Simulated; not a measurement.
**Cl₂H₅NSi₂: single points with varied inputs**

How do the results and run time of Cl₂H₅NSi₂ respond when the settings are drawn wide?

Method: the settings change from run to run; program: unnamed code, Gaussian basis.

## 1. The relaxed structure

An earlier PBE0-D4 in a triple-zeta def2 set relaxation fixed the geometry.

SMILES `Cl[SiH2]N[SiH2]Cl`, 10 atoms, charge 0, spin multiplicity 1.

Atoms are counted from 1 here; the program's logs count them from 0.

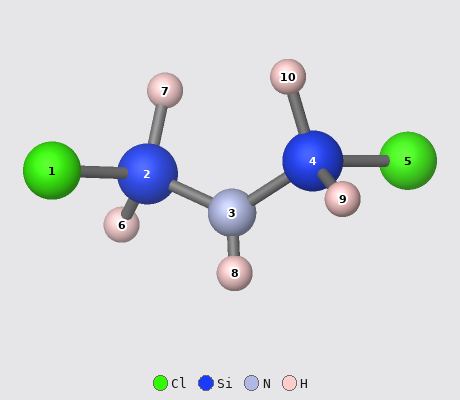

The geometry (chlorine green, silicon blue, nitrogen light blue, hydrogen pink); atoms are numbered from 1 in the order of the file.

## 2. PBE-QIDH/aug-cc-pVTZ

This run has high accuracy.

Contents of in.yaml:

```yaml
crystal:
  periodic: [false, false, false]
  atoms:
    - {symbol: Cl, position_ang: [-2.318700, -1.418130, 1.357156]}
    - {symbol: Si, position_ang: [-1.344973, 0.267495, 0.686118]}
    - {symbol: N, position_ang: [-0.248837, -0.080164, -0.585871]}
    - {symbol: Si, position_ang: [1.453779, -0.251187, -0.475813]}
    - {symbol: Cl, position_ang: [2.448073, 1.443580, -1.091562]}
    - {symbol: H, position_ang: [-2.402049, 1.188305, 0.216501]}
    - {symbol: H, position_ang: [-0.568013, 0.809768, 1.819630]}
    - {symbol: H, position_ang: [-0.652131, -0.197001, -1.505717]}
    - {symbol: H, position_ang: [1.918476, -1.340312, -1.361202]}
    - {symbol: H, position_ang: [1.797574, -0.473655, 0.943660]}
basis:
  gaussian: {orbitals: aug-cc-pVTZ}
hamiltonian: {xc: {name: PBE-QIDH}}
accuracy: high
output: {forces: true}
```

Started as:

```
dft run in.yaml --threads 4 --pin off --events-out ev --progress --plain --max-ram 10444MiB
```

The program printed, cut to the lines that bear on the results:

```text
Functional definition: PBE-QIDH
  name "PBE-QIDH"
  cite "Brémond, Sancho-García, Pérez-Jiménez & Adamo, J. Chem. Phys. 141, 031101 (2014) doi:10.1063/1.4890314"
  cite "Perdew, Burke & Ernzerhof, Phys. Rev. Lett. 77, 3865 (1996) doi:10.1103/PhysRevLett.77.3865"
[...]
5465 factors; integrals over basis functions are off by at most 3.6e-9 eV
[...]
mean field -42344.54515226 eV, -1556.1333321821 hartree, gradient 1.0e-8 eV, S^2 0.000000; 0 other end points of the search recorded, 0 dependent functions left out
21 core orbitals not correlated: weight in the atoms' cores, before any rotation towards them, 1.000 or more for the frozen orbitals, at most 0.000 for the correlated occupied ones
reference -42344.54515512 eV, -1556.1333322871 hartree; 16, 16 occupied and 324, 324 virtual orbitals, 5465 factors
second order -25.98683577 eV of doubles, -0.00000000 eV of singles
[...]
Total energy: -42353.20743371 eV, -1556.4516651537 hartree
Atom 0 at    -2.318700    -1.418130     1.357156 Å, force    -0.004111    -0.016154     0.003616 eV/Å
Atom 1 at    -1.344973     0.267495     0.686118 Å, force    -0.029051     0.157685     0.026673 eV/Å
Atom 2 at    -0.248837    -0.080164    -0.585871 Å, force    -0.076941    -0.022137    -0.174763 eV/Å
Atom 3 at     1.453779    -0.251187    -0.475813 Å, force     0.054545    -0.151567     0.028161 eV/Å
Atom 4 at     2.448073     1.443580    -1.091562 Å, force     0.003904     0.015590    -0.003804 eV/Å
Atom 5 at    -2.402049     1.188305     0.216501 Å, force     0.071800    -0.075669     0.045146 eV/Å
Atom 6 at    -0.568013     0.809768     1.819630 Å, force    -0.053967    -0.047051    -0.072201 eV/Å
Atom 7 at    -0.652131    -0.197001    -1.505717 Å, force     0.076838     0.022690     0.176615 eV/Å
Atom 8 at     1.918476    -1.340312    -1.361202 Å, force    -0.023011     0.090535     0.067200 eV/Å
Atom 9 at     1.797574    -0.473655     0.943660 Å, force    -0.020005     0.026078    -0.096644 eV/Å
Dipole moment:    -0.077380    -0.022828    -0.177323 e Å
```

Wall time 2.6 min (4 threads of Arm Neoverse V2, shared host); peak memory 4.6 GiB.

Largest force 0.194 eV/Å, dipole 0.94 D.

## 3. B2PLYP/6-31G

This run has multiplicity 3, atoms shaken by 0.15 Å, relativity set to none.

Contents of in.yaml:

```yaml
crystal:
  periodic: [false, false, false]
  atoms:
    - {symbol: Cl, position_ang: [-2.215292, -1.131301, 1.365311]}
    - {symbol: Si, position_ang: [-1.314914, 0.221276, 0.460676]}
    - {symbol: N, position_ang: [-0.577939, -0.193746, -0.480919]}
    - {symbol: Si, position_ang: [1.425484, -0.243267, -0.403076]}
    - {symbol: Cl, position_ang: [2.455279, 1.319892, -0.921133]}
    - {symbol: H, position_ang: [-2.333242, 1.109373, 0.104220]}
    - {symbol: H, position_ang: [-0.646392, 0.969455, 1.798294]}
    - {symbol: H, position_ang: [-0.718502, 0.047672, -1.586901]}
    - {symbol: H, position_ang: [1.921205, -1.480710, -1.440360]}
    - {symbol: H, position_ang: [1.901444, -0.282467, 1.093174]}
basis:
  gaussian: {orbitals: 6-31G}
magnetization: {spin_polarized: true, initial_magnetization: 2}
hamiltonian: {xc: {name: B2PLYP}, pseudopotentials: {relativity: none}}
output: {forces: true}
```

Same command.

The program printed, cut to the lines that bear on the results:

```text
Functional definition: B2PLYP
  name "B2PLYP"
  cite "Grimme, J. Chem. Phys. 124, 034108 (2006) doi:10.1063/1.2148954"
  cite "Becke, Phys. Rev. A 38, 3098 (1988) doi:10.1103/PhysRevA.38.3098"
  cite "Lee, Yang & Parr, Phys. Rev. B 37, 785 (1988) doi:10.1103/PhysRevB.37.785"
[...]
857 factors; integrals over basis functions are off by at most 1.8e-4 eV
[...]
mean field -42329.98523520 eV, -1555.5982650991 hartree, gradient 2.1e-6 eV, S^2 2.031696; 7 other end points of the search recorded, 0 dependent functions left out
21 core orbitals not correlated: weight in the atoms' cores, before any rotation towards them, 0.999 or more for the frozen orbitals, at most 0.000 for the correlated occupied ones
reference -42329.98542010 eV, -1555.5982718942 hartree; 17, 15 occupied and 33, 35 virtual orbitals, 857 factors
second order -10.14588172 eV of doubles, -0.00000000 eV of singles
[...]
Atom 0 at    -2.215292    -1.131301     1.365311 Å, force    -4.210399    -6.818118     6.420244 eV/Å
Atom 1 at    -1.314914     0.221276     0.460676 Å, force   -22.776536    17.037405    24.048850 eV/Å
Atom 2 at    -0.577939    -0.193746    -0.480919 Å, force    22.044031   -11.943293   -35.546692 eV/Å
Atom 3 at     1.425484    -0.243267    -0.403076 Å, force     0.206496    -6.564606     0.882442 eV/Å
Atom 4 at     2.455279     1.319892    -0.921133 Å, force     4.900787     6.342851    -2.354909 eV/Å
Atom 5 at    -2.333242     1.109373     0.104220 Å, force    -1.754005     2.117593     0.541859 eV/Å
Atom 6 at    -0.646392     0.969455     1.798294 Å, force     0.864057     0.453832     0.539661 eV/Å
Atom 7 at    -0.718502     0.047672    -1.586901 Å, force     1.600542    -0.863569     4.311754 eV/Å
Atom 8 at     1.921205    -1.480710    -1.440360 Å, force    -0.498598     1.271214     1.745685 eV/Å
Atom 9 at     1.901444    -0.282467     1.093174 Å, force    -0.376376    -1.033308    -0.588895 eV/Å
Dipole moment:    -1.044290     0.185639     0.402318 e Å
```

It took 9.5 s on 4 threads of Arm Neoverse V2, shared host.

Largest force 43.499 eV/Å, dipole 5.45 D, ⟨S²⟩ 2.032.

## 4. wB97X-V/pcseg-2

Contents of in.yaml:

```yaml
crystal:
  periodic: [false, false, false]
  atoms:
    - {symbol: Cl, position_ang: [-2.318700, -1.418130, 1.357156]}
    - {symbol: Si, position_ang: [-1.344973, 0.267495, 0.686118]}
    - {symbol: N, position_ang: [-0.248837, -0.080164, -0.585871]}
    - {symbol: Si, position_ang: [1.453779, -0.251187, -0.475813]}
    - {symbol: Cl, position_ang: [2.448073, 1.443580, -1.091562]}
    - {symbol: H, position_ang: [-2.402049, 1.188305, 0.216501]}
    - {symbol: H, position_ang: [-0.568013, 0.809768, 1.819630]}
    - {symbol: H, position_ang: [-0.652131, -0.197001, -1.505717]}
    - {symbol: H, position_ang: [1.918476, -1.340312, -1.361202]}
    - {symbol: H, position_ang: [1.797574, -0.473655, 0.943660]}
basis:
  gaussian: {orbitals: pcseg-2}
hamiltonian: {xc: {name: wB97X-V}}
output: {forces: true}
```

The command is unchanged.

The program printed, cut to the lines that bear on the results:

```text
Functional definition: wB97X-V
  name "wB97X-V"
  cite "Mardirossian & Head-Gordon, Phys. Chem. Chem. Phys. 16, 9904 (2014) doi:10.1039/C3CP54374A"
  cite "Becke, J. Chem. Phys. 107, 8554 (1997) doi:10.1063/1.475007"
  cite "Vydrov & Van Voorhis, J. Chem. Phys. 133, 244103 (2010) doi:10.1063/1.3521275"
[...]
      + integral(e_c_pw_opposite_spin*poly(b97_u_opposite, cos0, cos1)) + vv10(b, c)
1468 factors; their error is unknown
291 factors; integrals over basis functions are off by at most 4.0e-5 eV
[...]
mean field -42372.43296168 eV, -1557.1581902753 hartree, gradient 4.4e-6 eV, S^2 0.000000; 0 other end points of the search recorded, 0 dependent functions left out
[...]
reference -42372.43295903 eV, -1557.1581901778 hartree; 37, 37 occupied and 199, 199 virtual orbitals, 1468 factors
Total energy: -42372.43295903 eV, -1557.1581901778 hartree
Atom 0 at    -2.318700    -1.418130     1.357156 Å, force     0.017960     0.009214    -0.006372 eV/Å
Atom 1 at    -1.344973     0.267495     0.686118 Å, force    -0.107049     0.085038     0.069061 eV/Å
Atom 2 at    -0.248837    -0.080164    -0.585871 Å, force    -0.005712    -0.001469    -0.012574 eV/Å
Atom 3 at     1.453779    -0.251187    -0.475813 Å, force     0.131675    -0.079046    -0.015643 eV/Å
Atom 4 at     2.448073     1.443580    -1.091562 Å, force    -0.016059    -0.009222     0.010912 eV/Å
Atom 5 at    -2.402049     1.188305     0.216501 Å, force     0.049981    -0.041891     0.022527 eV/Å
Atom 6 at    -0.568013     0.809768     1.819630 Å, force    -0.027884    -0.024613    -0.042276 eV/Å
Atom 7 at    -0.652131    -0.197001    -1.505717 Å, force    -0.007509    -0.001786    -0.015678 eV/Å
Atom 8 at     1.918476    -1.340312    -1.361202 Å, force    -0.021409     0.050996     0.043471 eV/Å
Atom 9 at     1.797574    -0.473655     0.943660 Å, force    -0.013995     0.012778    -0.053428 eV/Å
Dipole moment:    -0.079509    -0.023478    -0.182294 e Å
```

Run time: 10 s. Hardware: 4 threads of Arm Neoverse V2, shared host; peak memory 0.9 GiB.

Largest force 0.154 eV/Å, dipole 0.96 D.

## 5. wB97X-V/6-31G

in.yaml: that of step 4 with these lines changed.

```diff
@@ -14,4 +14,3 @@
 basis:
-  gaussian: {orbitals: pcseg-2}
+  gaussian: {orbitals: 6-31G}
 hamiltonian: {xc: {name: wB97X-V}}
-output: {forces: true}
```

Launched as before.

The program printed, cut to the lines that bear on the results:

```text
Functional definition: wB97X-V
  name "wB97X-V"
  cite "Mardirossian & Head-Gordon, Phys. Chem. Chem. Phys. 16, 9904 (2014) doi:10.1039/C3CP54374A"
  cite "Becke, J. Chem. Phys. 107, 8554 (1997) doi:10.1063/1.475007"
  cite "Vydrov & Van Voorhis, J. Chem. Phys. 133, 244103 (2010) doi:10.1063/1.3521275"
[...]
      + integral(e_c_pw_opposite_spin*poly(b97_u_opposite, cos0, cos1)) + vv10(b, c)
852 factors; integrals over basis functions are off by at most 2.1e-4 eV
316 factors; integrals over basis functions are off by at most 3.2e-6 eV
[...]
mean field -42363.09578383 eV, -1556.8150553182 hartree, gradient 2.4e-5 eV, S^2 0.000000; 0 other end points of the search recorded, 0 dependent functions left out
reference -42363.09578185 eV, -1556.8150552453 hartree; 37, 37 occupied and 34, 34 virtual orbitals, 852 factors
Total energy: -42363.09578185 eV, -1556.8150552453 hartree
```

It took 3.5 s on 4 threads of Arm Neoverse V2, shared host.

## 6. B3LYP5/x2c-TZVPPall

Set apart from the defaults: density fitting with def2-universal-jkfit, high accuracy.

in.yaml: that of step 5 with these lines changed.

```diff
@@ -14,3 +14,4 @@
 basis:
-  gaussian: {orbitals: 6-31G}
-hamiltonian: {xc: {name: wB97X-V}}
+  gaussian: {orbitals: x2c-TZVPPall, fitting: {mean_field: def2-universal-jkfit}}
+hamiltonian: {xc: {name: B3LYP5}}
+accuracy: high
```

Launched as before.

The program printed, cut to the lines that bear on the results:

```text
Functional definition: B3LYP5
  name "B3LYP5"
  cite "Stephens, Devlin, Chabalowski & Frisch, J. Phys. Chem. 98, 11623 (1994) doi:10.1021/j100096a001"
  cite "Becke, Phys. Rev. A 38, 3098 (1988) doi:10.1103/PhysRevA.38.3098"
  cite "Lee, Yang & Parr, Phys. Rev. B 37, 785 (1988) doi:10.1103/PhysRevB.37.785"
  cite "Vosko, Wilk & Nusair, Can. J. Phys. 58, 1200 (1980) doi:10.1139/p80-159"
[...]
679 factors; integrals over basis functions are off by at most 1.4e0 eV
[...]
mean field -42484.02877940 eV, -1561.2592609341 hartree, gradient 5.7e-8 eV, S^2 0.000000; 0 other end points of the search recorded, 0 dependent functions left out
reference -42484.02882857 eV, -1561.2592627409 hartree; 37, 37 occupied and 232, 232 virtual orbitals, 679 factors
Total energy: -42484.02882857 eV, -1561.2592627409 hartree
Relativity: scalar
```

It took 6 s on 4 threads of Arm Neoverse V2, shared host.

[end of part 1 of 2]
